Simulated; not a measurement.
LaPt₂B₂C: single-point calculation

LaPt₂B₂C (I4/mmm, 6 atoms in the cell), computed with DFT r2SCAN, scalar-relativistic, plane waves, PAW, no spin polarisation.

The structure derives from a Materials Project entry.

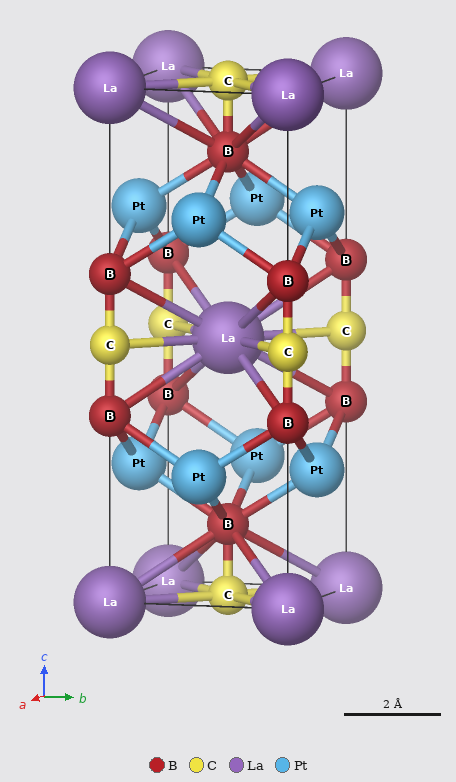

The structure as given in the input (ball-and-stick view of the cell 2 times as large as that of the calculation, set on its symmetry axes, seen slightly off an axis). An atom can appear more than once, as a periodic image.

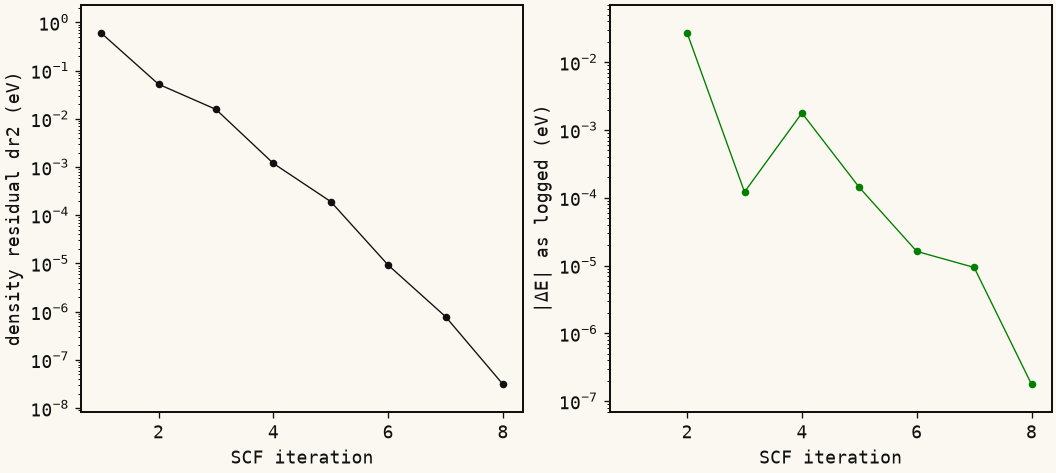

Convergence of the self-consistent field: density residual dr2 and size of the energy change against the SCF iteration. The residual falls at every step.

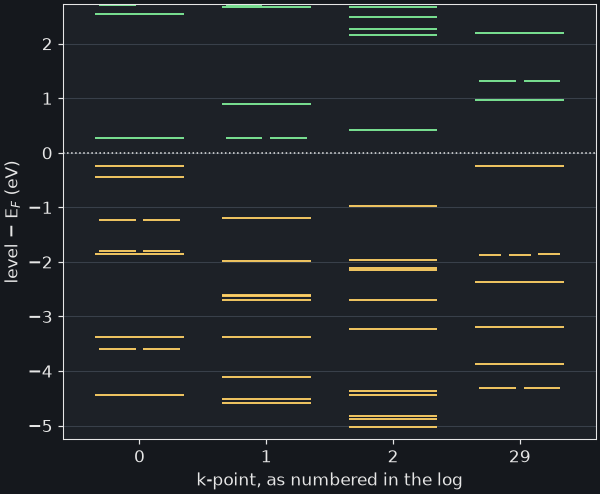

Kohn–Sham levels near the Fermi level (dotted) at the few k-points that the log prints; levels within 0.02 eV of each other stand side by side. The system is metallic on the full mesh.

The input and output of the run follow.

## Input file
```yaml
crystal:
  lattice:
    - [-1.9558767, 1.9558767, 5.41182273]
    - [1.9558767, -1.9558767, 5.41182273]
    - [1.9558767, 1.9558767, -5.41182273]
  atoms:
    - { symbol: B, position: [0.362185, 0.362185, 0.0] }
    - { symbol: B, position: [0.637815, 0.637815, 0.0] }
    - { symbol: C, position: [0.5, 0.5, 0.0] }
    - { symbol: La, position: [0.0, 0.0, 0.0] }
    - { symbol: Pt, position: [0.75, 0.25, 0.5] }
    - { symbol: Pt, position: [0.25, 0.75, 0.5] }
basis:
  ecutwfc: 500
kpoints:
  mp_grid: { grid: [6, 6, 6] }
hamiltonian:
  xc: r2scan
scf:
  occupations: { method: gaussian, width: 0.1 }
output:
  forces: true
  stress: true
  eigenvalues: true
```

Run as:
```bash
dft run input.yaml --threads 8 --pin off --max-ram 14336MiB --backend cpu --events-out ev --progress --plain --runs-dir out
```

## Log
```
basis.fft_grid_basis auto: the FFT boxes are laid along the combinations [[1, 0, 1], [0, 1, 1], [0, 0, 1]] of the cell's own vectors, 3.912, 3.912 and 6.078 Å long. The dense box has 30×30×45 points. Along the cell's own vectors, as sized, it would have 45×45×45, 2.25 times as many. Of the 16 symmetry operations that the crystal satisfies within crystal.symmetry.tolerance (time reversal apart; of a slab, those that keep its plane) the dense box along the cell's own vectors carries 16, and the one as laid loses 12 of those. basis.fft_grid_basis: typed keeps the cell's own vectors: state it where this run's energies or levels are differenced outside the engine with another run's, or held beside a run that keeps those vectors.
Engine: dft, aarch64-unknown-linux-gnu
Pseudopotentials: kind: paw
Pseudopotential: B, paw, valence charge 3, recommended cutoff 500 eV (meta_gga), B.paw
Pseudopotential: C, paw, valence charge 4, recommended cutoff 500 eV (meta_gga), C.paw
Pseudopotential: La, paw, valence charge 11, recommended cutoff 500 eV (meta_gga), La.paw
Pseudopotential: Pt, paw, valence charge 18, recommended cutoff 500 eV (meta_gga), Pt.paw
Functional definition: r2SCAN
  parameter k0 = 0.174
  parameter k1 = 0.065
  parameter a1 = 4.9479
  exchange = r2scan_x(k0 = k0, k1 = k1, a1 = a1)
  correlation = r2scan_c
Crystal: 6 atoms, lattice volume = 82.811 Å³
Basis set: ecut = 500 eV, 2067 PW (Γ), FFT grids on a1+a3, a2+a3, a3, exchange–correlation on 120×120×180 points (64 copies of the dense FFT grid, shifted against one another)
Bands: 35, of which v1, the nominal top of the filled ones, is band 29 counted from 1 (28 counted from 0)
Symmetry: 16 space group operations
Space group: I4/mmm (ITA 139), of the structure as read, at distance tolerance 4.4e-5 Å
k-points: 30 of 216
Non-local potential: B, projectors of the file, l = 0: 2, l = 1: 2, l = 2: 1
Non-local potential: C, projectors of the file, l = 0: 2, l = 1: 2, l = 2: 1
Non-local potential: La, projectors of the file, l = 0: 3, l = 1: 2, l = 2: 2, l = 3: 3
Non-local potential: Pt, projectors of the file, l = 0: 3, l = 1: 2, l = 2: 2, l = 3: 1
PAW form: soft (Blöchl's): semilocal exchange-correlation on the pseudo side does not see the compensation charge
PAW frozen core: B, regenerated for the run's functional (the file was generated under x = pbe(κ = 0.804, μ = 0.2195149727645171), c = pbe(β = 0.06672455060314922))
PAW frozen core: C, regenerated for the run's functional (the file was generated under x = pbe(κ = 0.804, μ = 0.2195149727645171), c = pbe(β = 0.06672455060314922))
PAW frozen core: La, regenerated for the run's functional (the file was generated under x = pbe(κ = 0.804, μ = 0.2195149727645171), c = pbe(β = 0.06672455060314922))
PAW frozen core: Pt, regenerated for the run's functional (the file was generated under x = pbe(κ = 0.804, μ = 0.2195149727645171), c = pbe(β = 0.06672455060314922))
PAW one-centre angular grid: B, 302 points (default); XC on 160 Gauss nodes
PAW one-centre angular grid: C, 302 points (default); XC on 239 of its mesh's 2573 points in the sphere
PAW one-centre angular grid: La, 974 points (default); XC on 160 Gauss nodes
PAW one-centre angular grid: Pt, 590 points (default); XC on 160 Gauss nodes
Initial density: superposition of atomic densities (neutral atoms: chi_scale 0, normalization atom), corrected by the library's trained network
Initial wavefunctions: pseudopotential atomic-orbital guess
Functional: x = r2scan, c = r2scan; τ floored in thin density (d = 2e-4 eV/Å³)
SCF iter   1: F=—  HF=-31907.296634 eV  |F-HF|=—  |Δ(HF+E_count)|=         —  Δρ=1.92e-2  dr2=6.02e-1  dr2_τ=3.68e-1  ethr=1.77e-3  ⟨swp⟩=5.4  Hψ=4028  notcnv=0
preconditioner: auto → Kerker (q_TF=auto, 2.564 Å⁻¹)  [metal: Δε(μ)=0.049 eV  Ē_g=9.459 eV  σ=0.100 eV  W_gap=0.27  n_scr=32 (ndim 8)  ℏωp=25.5 eV  f_vac=0.000  D(μ)=3.59/eV (n_scr^D=32)]
SCF iter   2: F=—  HF=-31907.323642 eV  |F-HF|=—  |Δ(HF+E_count)|=   2.70e-2  Δρ=5.77e-3  dr2=5.21e-2  dr2_τ=1.66e-2  ethr=1.06e-3  ⟨swp⟩=2.8  Hψ=1863  notcnv=0  defer=47
SCF iter   3: F=—  HF=-31907.323764 eV  |F-HF|=—  |Δ(HF+E_count)|=   1.22e-4  Δρ=3.16e-3  dr2=1.57e-2  dr2_τ=2.54e-4  ethr=9.13e-5  ⟨swp⟩=2.1  Hψ=1214  notcnv=0  defer=47
SCF iter   4: F=—  HF=-31907.321981 eV  |F-HF|=—  |Δ(HF+E_count)|=   1.78e-3  Δρ=7.34e-4  dr2=1.19e-3  dr2_τ=8.13e-5  ethr=2.75e-5  ⟨swp⟩=2.9  Hψ=1857  notcnv=0  defer=47
SCF iter   5: F=—  HF=-31907.321839 eV  |F-HF|=—  |Δ(HF+E_count)|=   1.42e-4  Δρ=2.75e-4  dr2=1.92e-4  dr2_τ=1.02e-5  ethr=2.09e-6  ⟨swp⟩=2.0  Hψ=1499  notcnv=0  defer=47
SCF iter   6: F=—  HF=-31907.321823 eV  |F-HF|=—  |Δ(HF+E_count)|=   1.62e-5  Δρ=7.98e-5  dr2=9.27e-6  dr2_τ=2.51e-7  ethr=3.36e-7  ⟨swp⟩=2.1  Hψ=1356  notcnv=0  defer=47
SCF iter   7: F=—  HF=-31907.321832 eV  |F-HF|=—  |Δ(HF+E_count)|=   9.39e-6  Δρ=2.47e-5  dr2=7.91e-7  dr2_τ=1.81e-8  ethr=1.63e-8  ⟨swp⟩=2.0  Hψ=1655  notcnv=0  defer=47
SCF iter   8: F=-31907.321832 eV  HF=-31907.321832 eV  |F-HF|=2.44e-10  |Δ(HF+E_count)|=   1.77e-7  Δρ=5.83e-6  dr2=3.12e-8  dr2_τ=2.43e-9  ethr=1.75e-10  ⟨swp⟩=11.3  Hψ=5652  notcnv=0
SCF 1 converged in 8 iterations: F = -31907.321832 eV  dr2 = 3.12e-8
  greatest PAW one-centre occupation: 1.000 electrons in one spin orbital (limit 2), on the Pt atom at site 5 (counted from 0), in its partial waves of l = 0
SCF converged after 8 iterations
Free energy (F): -31907.321832 eV
Harris-Foulkes:  -31907.321832 eV  (|F-HF|=2.44e-10)
Internal energy: -31907.305148 eV  (E = F + TS)
E sigma→0 (E₀):  -31907.313490 eV
Entropy (-TS):   -0.016685 eV (-2.781 meV/atom)
Fermi energy:    16.373363 eV
--- Per-component energies (eV) ---
  E_band       = -476.229849
  E_kinetic    = 1650.812835
  E_local      = -5102.308032  (includes V_loc(G=0)·N_el)
  E_nonlocal   = 543.904787
  E_hartree    = 2014.134245
  E_xc         = -743.974614
  E_vxc        = -986.127299  (∫ρ·V_xc dr)
  E_paw        = -24657.588249  (= ΣΔE_a)
  E_vpaw       = -670.115122  (= ΣTr[D̂ρ^β])
  E_aug_tail   = 0.000312  (compensation charges beyond the density's cutoff)
  E_vtau       = 59.344045  (kinetic-family band-sum trace: ∫τ·v_τ [+ j·A + Jᵃ·Aᵃ] dr)
  E_ewald      = -5611.830297
  E_core_change = -0.456134  (= ΣΔE_core)
  E_smearing   = -0.016685  (= −TS)
  E_closure    = -0.000000  (closes the sum)
  Σ components = -31907.321832   (vs F -31907.321832, Δ=0.00e0)
--- Forces (eV/Å), atoms counted from 1 ---
  atom   1  B     -0.00000000    -0.00000000     0.03009246
  atom   2  B     -0.00000000     0.00000000    -0.03009246
  atom   3  C      0.00000000     0.00000000    -0.00000000
  atom   4  La    -0.00000000     0.00000000     0.00000000
  atom   5  Pt    -0.00000000     0.00000000     0.00000000
  atom   6  Pt     0.00000000     0.00000000     0.00000000
  max |Σ_I F_I| component: 8.02e-18 eV/Å
--- Stress (GPa, compression-positive) ---
       -3.901650       0.000000       0.000000
        0.000000      -3.901650       0.000000
       -0.000000      -0.000000      -4.363710
  P = ⅓ Tr σ = -4.0557 GPa (-40.557 kbar)
--- Band table (eV; the first three rows and the last of 30) ---
  k-point 0: bands = ["-84.9920", "-84.9652", "-38.7719", "-38.7719", "-38.5219", "-38.5184", "-38.5184", "-38.4654", "-17.3183", "-0.7874", "-0.5023", "-0.5023", "2.3633", "6.1364", "6.5602", "9.3578", "9.8649", "10.1749", "10.1749", "11.9367", "12.7862", "12.7862", "12.9975", "14.5149", "14.5732", "14.5732", "15.1363", "15.1363", "15.9212", "16.1325", "16.6449", "18.9216", "19.0907", "19.1104", "19.2196"]
  k-point 1: bands = ["-84.9887", "-84.9686", "-38.7798", "-38.7033", "-38.5906", "-38.5147", "-38.5123", "-38.4724", "-17.2927", "-0.8933", "-0.7398", "-0.6387", "3.0275", "6.6333", "6.7377", "9.5825", "9.5932", "10.4553", "10.6074", "11.7967", "11.8688", "12.2602", "12.9940", "13.6725", "13.7437", "13.7678", "14.3951", "15.1702", "16.6481", "16.6531", "17.2630", "19.0375", "19.0828", "19.1025", "19.1454"]
  k-point 2: bands = ["-84.9819", "-84.9752", "-38.7957", "-38.7332", "-38.5644", "-38.5004", "-38.5002", "-38.4862", "-17.2428", "-1.1372", "-0.8998", "-0.6546", "3.1155", "6.7193", "8.0294", "9.4701", "9.7445", "10.5797", "11.3494", "11.4966", "11.5442", "11.9302", "12.0098", "13.1426", "13.6695", "14.2262", "14.2582", "14.4000", "15.4029", "16.7847", "18.5346", "18.6453", "18.8540", "19.0477", "19.1464"]
  k-point 29: bands = ["-84.9920", "-84.9652", "-38.7719", "-38.7719", "-38.5220", "-38.5184", "-38.5184", "-38.4654", "-17.3151", "-0.9355", "-0.4906", "-0.4906", "2.6280", "5.3225", "7.8341", "8.8908", "9.8700", "10.1196", "10.1196", "12.0652", "12.0652", "12.4954", "13.1832", "13.9984", "14.4952", "14.4952", "14.5151", "16.1325", "17.3398", "17.6898", "17.6898", "18.5732", "19.1003", "19.1346", "19.4215"]
```

## Key numbers

| quantity | value |
| --- | --- |
| outcome | converged |
| space group (tolerance 0.01 Å) | I4/mmm (139) |
| electrons treated | 57 |
| free energy | −31907.3218 eV |
| Fermi energy | 16.373 eV |
| gap on the k-point mesh | none (metallic) |
| pressure | −4.06 GPa |
| largest force (length of the vector) | 0.030 eV/Å |
| hardware | 8 threads of Arm Neoverse V1, 24 GiB of memory available, shared host |
| wall time | 2.3 s (CPU time 15 s) |
| peak memory | 0.72 GiB |

## Remarks

Spin–orbit coupling is left out, which matters for Pt.
